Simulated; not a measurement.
Ti16BO32 (charge +1): single-point calculation (part 1 of 3)

Ti16BO32 (defect cell, 49 atoms in the cell, total charge +1), computed with DFT PBE, scalar-relativistic, plane waves, PAW, spin-polarised.

The structure derives from a Materials Project entry.

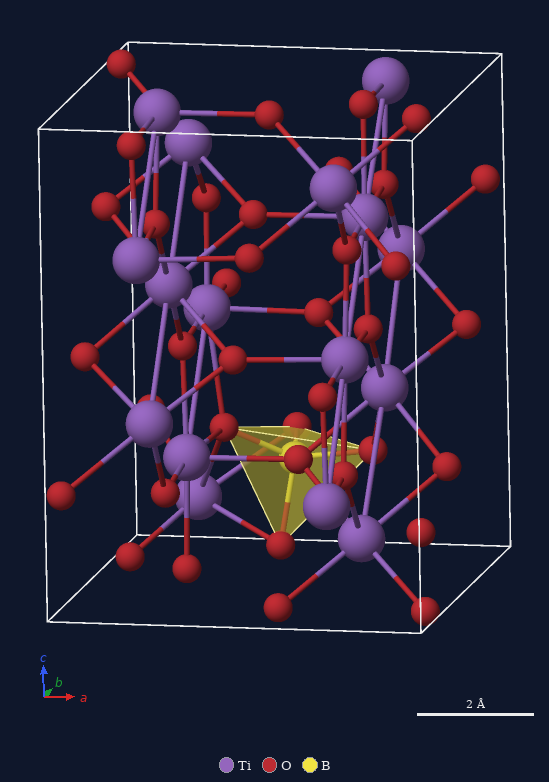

Figure 1. The input geometry (polyhedral view of the cell of the calculation, seen slightly off an axis; polyhedra are completed across the faces of the cell). An atom can appear more than once, as a periodic image.

Input file:
```yaml
crystal:
  lattice:
    - [0.0, 0.0, 6.574804]
    - [5.94632, -6.574738, 0.0]
    - [5.94632, 6.574738, 0.0]
  atoms:
    - { symbol: Ti, position: [0.7644598584, 0.6162507469, 0.3841638286], spin: -0.06 }
    - { symbol: Ti, position: [0.250752055, 0.6160934427, 0.8696486907], spin: -0.2 }
    - { symbol: Ti, position: [0.2509733619, 0.1307154002, 0.3843107083], spin: -0.2 }
    - { symbol: Ti, position: [0.7567048184, 0.1248468886, 0.8755588444], spin: -0.09 }
    - { symbol: Ti, position: [0.190710892, 0.9001650191, 0.1003097059], spin: 0.2 }
    - { symbol: Ti, position: [0.750719131, 0.8809808747, 0.6192453622], spin: -0.09 }
    - { symbol: Ti, position: [0.7522711251, 0.3811836421, 0.1194676419], spin: -0.09 }
    - { symbol: Ti, position: [0.2497153218, 0.3765143219, 0.6238361116], spin: -0.25 }
    - { symbol: Ti, position: [0.7489777449, 0.0176114458, 0.2487159913], spin: -0.07 }
    - { symbol: Ti, position: [0.2537720935, 0.0065914866, 0.7383948143], spin: -0.13 }
    - { symbol: Ti, position: [0.2622969213, 0.4886032546, 0.2537499314], spin: -0.13 }
    - { symbol: Ti, position: [0.7484425757, 0.4949880914, 0.7515763157], spin: -0.16 }
    - { symbol: Ti, position: [0.2549800141, 0.2620408351, -0.0061964127], spin: -0.13 }
    - { symbol: Ti, position: [0.748639581, 0.2489794621, 0.5054812974], spin: -0.16 }
    - { symbol: Ti, position: [0.7488911769, 0.751877513, -0.0171049367], spin: -0.07 }
    - { symbol: Ti, position: [0.2611771389, 0.7466830978, 0.5116891012], spin: -0.13 }
    - { symbol: O, position: [0.0434272979, 0.9985186406, 0.2570617944] }
    - { symbol: O, position: [0.5576481293, 1.0027877495, 0.7505313359] }
    - { symbol: O, position: [0.5600269563, 0.4910301908, 0.2560822196] }
    - { symbol: O, position: [0.0536541036, 0.5045105816, 0.7548407558] }
    - { symbol: O, position: [0.7412688203, 0.0269064462, 0.4683249442] }
    - { symbol: O, position: [0.2393644867, 0.0340720513, 0.9663973282] }
    - { symbol: O, position: [0.2463567081, 0.5277373504, 0.4726856977] }
    - { symbol: O, position: [0.7414406094, 0.5321345227, 0.973614428] }
    - { symbol: O, position: [0.0434233562, 0.743422991, 0.0019145094] }
    - { symbol: O, position: [0.5599535971, 0.7443809542, 0.5093928351] }
    - { symbol: O, position: [0.5577036522, 0.2499345009, -0.0023483885] }
    - { symbol: O, position: [0.0536990207, 0.2455830955, 0.4958709855] }
    - { symbol: O, position: [0.7458825075, 0.2231665589, 0.2747231311] }
    - { symbol: O, position: [0.2532880863, 0.2270291406, 0.773346426] }
    - { symbol: O, position: [0.305563018, 0.7267076498, 0.2738329975] }
    - { symbol: O, position: [0.7456810369, 0.7257254399, 0.7773136787] }
    - { symbol: O, position: [0.2557151803, 0.2715946785, 0.2191665353] }
    - { symbol: O, position: [0.7523202968, 0.2772899389, 0.7231332719] }
    - { symbol: O, position: [0.6918542135, 0.7725573133, 0.2279697601], spin: 0.2 }
    - { symbol: O, position: [0.2555770718, 0.7812021529, 0.7287509481] }
    - { symbol: O, position: [0.2595855831, 0.477800502, 0.0298151303] }
    - { symbol: O, position: [0.7584713573, 0.4711940579, 0.5292819988] }
    - { symbol: O, position: [0.7672629819, 0.9730061405, 0.0274765677] }
    - { symbol: O, position: [0.2595557305, 0.9706674982, 0.5226406018] }
    - { symbol: O, position: [0.9533650157, 0.75274054, 0.4930478297] }
    - { symbol: O, position: [0.4418536327, 0.7648986706, 1.031193029], spin: 0.2 }
    - { symbol: O, position: [0.4485907793, 0.2520345887, 0.497385802] }
    - { symbol: O, position: [0.9499845409, 0.256549712, 0.9981895527] }
    - { symbol: O, position: [0.9533931719, 0.5073812328, 0.2477213091] }
    - { symbol: O, position: [0.4485494311, 0.5030065398, 0.7484680759] }
    - { symbol: O, position: [0.4418511923, -0.0306312861, 0.2356246852], spin: 0.2 }
    - { symbol: O, position: [0.9499187725, 0.0022436882, 0.7438784038] }
    - { symbol: B, position: [0.4767113505, 0.7963197563, 0.2042059603], spin: 0.2 }
magnetization:
  spin_polarized: true
total_charge: 1
basis:
  ecutwfc: 420
  fft_grid_basis: typed
kpoints:
  mp_grid: { grid: [2, 2, 2] }
hamiltonian:
  xc: pbe
  pseudopotentials: { kind: paw }
scf:
  occupations: { method: gaussian, width: 0.05 }
output:
  forces: true
  stress: false
  eigenvalues: true
  bader: true
  write_density: true
  volumetric_format: npy
  populations: true
```

Hardware: 4 threads of Intel Xeon @ 2.50GHz (Skylake/Cascade Lake), 96 GiB of memory available, shared host.

Command:
```bash
dft run input.yaml --threads 4 --pin off --max-ram 10240MiB --backend cpu --events-out ev --progress --plain --runs-dir out
```

The program's output:
```
Engine: dft, x86_64-unknown-linux-gnu
Pseudopotentials: kind: paw
Pseudopotential: Ti, paw, valence charge 12, recommended cutoff 420 eV (normal), Ti.paw
Pseudopotential: O, paw, valence charge 6, recommended cutoff 420 eV (normal), O.paw
Pseudopotential: B, paw, valence charge 3, recommended cutoff 420 eV (normal), B.paw
Functional definition: PBE
  parameter kappa = 0.804
  parameter beta = 0.06672455060314922
  exchange = pbe_x(kappa = kappa, mu = beta*pi^2/3)
  correlation = pbe_c(beta = beta)
Crystal: 49 atoms, lattice volume = 514.090 Å³
Basis set: ecut = 420 eV, 10071 PW (Γ), exchange–correlation on 90×120×120 points (8 copies of the dense FFT grid, shifted against one another)
Bands: 244, of which v1, the nominal top of the filled ones, is band 193 counted from 1 (192 counted from 0)
Symmetry: 1 space group operations
Space group: P1 (ITA 1), of the structure as read, at distance tolerance 8.0e-5 Å
Magnetic group: BNS 1.1 (UNI 1), of the structure as read, at distance tolerance 8.0e-5 Å
k-points: 8
Non-local potential: Ti, projectors of the file, l = 0: 3, l = 1: 2, l = 2: 3, l = 3: 1
Non-local potential: O, projectors of the file, l = 0: 2, l = 1: 2, l = 2: 1
Non-local potential: B, projectors of the file, l = 0: 2, l = 1: 2, l = 2: 1
PAW form: soft (Blöchl's): semilocal exchange-correlation on the pseudo side does not see the compensation charge
PAW one-centre angular grid: Ti, 590 points (default); XC on 64 Gauss nodes
PAW one-centre angular grid: O, 110 points (default); XC on 64 Gauss nodes
PAW one-centre angular grid: B, 110 points (default); XC on 64 Gauss nodes
Initial density: superposition of atomic densities (chi_scale 0.1, normalization cell, long waves kept (reshape's long-wave potential 0.15 eV rms))
Starting moments: Σ|m| = 2.96 μB on 20 of 49 sites
Initial wavefunctions: pseudopotential atomic-orbital guess
Functional: x = pbe(κ = 0.804, μ = 0.2195149727645171), c = pbe(β = 0.06672455060314922)
SCF iter   1: F=—  HF=-58382.464671 eV  |F-HF|=—  |Δ(HF+E_count)|=         —  Δρ=3.52e-2 (↑3.52e-2 ↓3.32e-2)  dr2=2.93e1  dr2_m=1.55e-1  M=-1.776 μB ∫|m|=2.197 μB  β_m=0.30  ethr=3.10e-3  ⟨swp⟩=4.9  Hψ=14659  notcnv=0  defer=11
Mixer restart at iter 1: flushing history
preconditioner: auto → Kerker (q_TF=auto, 2.601 Å⁻¹)  [metal: Δε(μ)=0.033 eV  Ē_g=9.944 eV  σ=0.050 eV  W_gap=0.34  n_scr=156 (ndim 8)  ℏωp=26.3 eV  f_vac=0.000  D(μ)=13.99/eV (n_scr^D=96)]
spin=Collinear: Kerker preconditioning applied to the charge; magnetization (m = ρ↑ − ρ↓) channel mixes plain (no charge-response kernel on spin).
SCF iter   2: F=—  HF=-58379.899624 eV  |F-HF|=—  |Δ(HF+E_count)|=    2.57e0  Δρ=2.26e-2 (↑2.26e-2 ↓2.23e-2)  dr2=1.27e1  dr2_m=8.07e-2  M=-1.806 μB ∫|m|=2.219 μB  β_m=0.51  ethr=3.10e-3  ⟨swp⟩=3.0  Hψ=6634  notcnv=0  defer=598
SCF iter   3: F=—  HF=-58384.742963 eV  |F-HF|=—  |Δ(HF+E_count)|=    4.84e0  Δρ=1.01e-2 (↑9.78e-3 ↓1.01e-2)  dr2=2.66e0  dr2_m=9.02e-3  M=-1.865 μB ∫|m|=2.294 μB  β_m=0.68  ethr=3.10e-3  ⟨swp⟩=2.0  Hψ=5694  notcnv=0  defer=609
SCF iter   4: F=—  HF=-58385.325338 eV  |F-HF|=—  |Δ(HF+E_count)|=   5.82e-1  Δρ=3.23e-3 (↑3.11e-3 ↓3.23e-3)  dr2=3.05e-1  dr2_m=1.24e-3  M=-1.916 μB ∫|m|=2.386 μB  β_m=0.84  ethr=6.88e-4  ⟨swp⟩=2.4  Hψ=6727  notcnv=0  defer=598
SCF iter   5: F=—  HF=-58385.501664 eV  |F-HF|=—  |Δ(HF+E_count)|=   1.76e-1  Δρ=1.83e-3 (↑1.83e-3 ↓1.82e-3)  dr2=8.55e-2  dr2_m=2.83e-4  M=-1.916 μB ∫|m|=2.398 μB  β_m=0.83  ethr=7.90e-5  ⟨swp⟩=2.0  Hψ=6186  notcnv=0  defer=598
SCF iter   6: F=—  HF=-58385.516193 eV  |F-HF|=—  |Δ(HF+E_count)|=   1.45e-2  Δρ=7.98e-4 (↑7.59e-4 ↓7.98e-4)  dr2=2.66e-2  dr2_m=4.73e-5  M=-1.915 μB ∫|m|=2.400 μB  β_m=0.90  ethr=2.22e-5  ⟨swp⟩=2.1  Hψ=6279  notcnv=0  defer=588
SCF iter   7: F=—  HF=-58385.519915 eV  |F-HF|=—  |Δ(HF+E_count)|=   3.72e-3  Δρ=4.58e-4 (↑4.58e-4 ↓4.57e-4)  dr2=9.46e-3  dr2_m=6.81e-6  M=-1.911 μB ∫|m|=2.394 μB  β_m=0.88  ethr=6.88e-6  ⟨swp⟩=2.0  Hψ=5434  notcnv=0  defer=588
SCF iter   8: F=—  HF=-58385.519635 eV  |F-HF|=—  |Δ(HF+E_count)|=   2.80e-4  Δρ=2.93e-4 (↑2.83e-4 ↓2.93e-4)  dr2=4.28e-3  dr2_m=4.32e-6  M=-1.911 μB ∫|m|=2.390 μB  β_m=0.84  ethr=2.45e-6  ⟨swp⟩=2.0  Hψ=5913  notcnv=0  defer=588
SCF iter   9: F=—  HF=-58385.519299 eV  |F-HF|=—  |Δ(HF+E_count)|=   3.36e-4  Δρ=1.63e-4 (↑1.19e-4 ↓1.63e-4)  dr2=7.60e-4  dr2_m=1.48e-5  M=-1.910 μB ∫|m|=2.388 μB  β_m=0.92  ethr=1.11e-6  ⟨swp⟩=2.0  Hψ=5407  notcnv=0  defer=588
SCF iter  10: F=—  HF=-58385.519453 eV  |F-HF|=—  |Δ(HF+E_count)|=   1.54e-4  Δρ=1.00e-4 (↑8.95e-5 ↓1.00e-4)  dr2=2.75e-4  dr2_m=1.20e-6  M=-1.910 μB ∫|m|=2.388 μB  β_m=0.86  ethr=1.97e-7  ⟨swp⟩=2.0  Hψ=6761  notcnv=0  defer=588
SCF iter  11: F=—  HF=-58385.519468 eV  |F-HF|=—  |Δ(HF+E_count)|=   1.55e-5  Δρ=4.69e-5 (↑4.15e-5 ↓4.69e-5)  dr2=5.68e-5  dr2_m=5.75e-7  M=-1.909 μB ∫|m|=2.387 μB  β_m=0.89  ethr=7.11e-8  ⟨swp⟩=2.0  Hψ=6438  notcnv=0  defer=588
SCF iter  12: F=—  HF=-58385.519742 eV  |F-HF|=—  |Δ(HF+E_count)|=   2.74e-4  Δρ=3.28e-5 (↑3.01e-5 ↓3.28e-5)  dr2=2.25e-5  dr2_m=1.95e-7  M=-1.909 μB ∫|m|=2.387 μB  β_m=0.90  ethr=1.47e-8  ⟨swp⟩=2.1  Hψ=6989  notcnv=0  defer=588
SCF iter  13: F=—  HF=-58385.519744 eV  |F-HF|=—  |Δ(HF+E_count)|=   2.12e-6  Δρ=1.40e-5 (↑1.36e-5 ↓1.40e-5)  dr2=4.72e-6  dr2_m=2.17e-8  M=-1.909 μB ∫|m|=2.387 μB  β_m=0.91  ethr=5.84e-9  ⟨swp⟩=2.0  Hψ=5529  notcnv=0  defer=588
SCF iter  14: F=—  HF=-58385.519745 eV  |F-HF|=—  |Δ(HF+E_count)|=   7.69e-7  Δρ=9.67e-6 (↑8.53e-6 ↓9.67e-6)  dr2=1.59e-6  dr2_m=2.17e-8  M=-1.909 μB ∫|m|=2.387 μB  β_m=0.86  ethr=1.22e-9  ⟨swp⟩=2.0  Hψ=5967  notcnv=0  defer=588
SCF iter  15: F=—  HF=-58385.519745 eV  |F-HF|=—  |Δ(HF+E_count)|=   6.91e-8  Δρ=3.45e-6 (↑3.03e-6 ↓3.45e-6)  dr2=2.90e-7  dr2_m=2.66e-9  M=-1.909 μB ∫|m|=2.387 μB  β_m=0.89  ethr=4.11e-10  ⟨swp⟩=2.0  Hψ=5959  notcnv=0  defer=588
SCF iter  16: F=—  HF=-58385.519745 eV  |F-HF|=—  |Δ(HF+E_count)|=   4.48e-8  Δρ=2.51e-6 (↑2.21e-6 ↓2.51e-6)  dr2=1.48e-7  dr2_m=1.38e-9  M=-1.909 μB ∫|m|=2.387 μB  β_m=0.83  ethr=7.52e-11  ⟨swp⟩=2.0  Hψ=5985  notcnv=0  defer=588
SCF iter  17: F=—  HF=-58385.519745 eV  |F-HF|=—  |Δ(HF+E_count)|=   1.00e-8  Δρ=1.05e-6 (↑9.39e-7 ↓1.05e-6)  dr2=3.53e-8  dr2_m=2.19e-10  M=-1.909 μB ∫|m|=2.387 μB  β_m=0.81  ethr=3.84e-11  ⟨swp⟩=2.0  Hψ=5972  notcnv=0  defer=588
SCF iter  18: F=-58385.519745 eV  HF=-58385.519745 eV  |F-HF|=9.33e-9  |Δ(HF+E_count)|=   1.34e-9  Δρ=7.33e-7 (↑6.58e-7 ↓7.33e-7)  dr2=1.53e-8  dr2_m=7.84e-11  M=-1.909 μB ∫|m|=2.387 μB  ethr=9.16e-12  ⟨swp⟩=8.2  Hψ=15560  notcnv=0
SCF 1 converged in 18 iterations: F = -58385.519745 eV  dr2 = 1.53e-8
  greatest PAW one-centre occupation: 0.999 electrons in one spin orbital (limit 2), on the Ti atom at site 9 (counted from 0), in its partial waves of l = 0
```

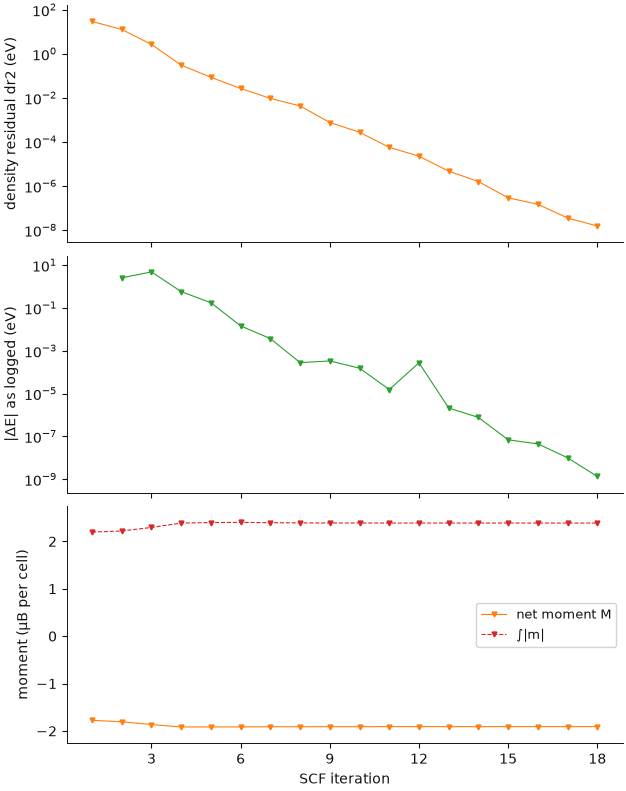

Figure 2. Convergence of the self-consistent field: density residual dr2, size of the energy change and magnetic moment against the SCF iteration. The residual falls at every step. The net moment goes from −1.8 to −1.9 μB per cell.

```
SCF converged after 18 iterations
Magnetization: -1.9090 μB (192.0455 up, 193.9545 down)
Absolute magnetization: 2.3871 μB (∫|ρ↑−ρ↓|, with the PAW one-centre terms)
Spin contamination: 0.0081 ħ² per cell (⟨S²⟩ above its minimum at these occupations)
```

Timing: the run behind this (49 atoms in its input) took 5.1 min on 4 threads of Intel Xeon Platinum 8259CL (Skylake/Cascade Lake). The machine was shared, so the time is rough. The program was a development build.
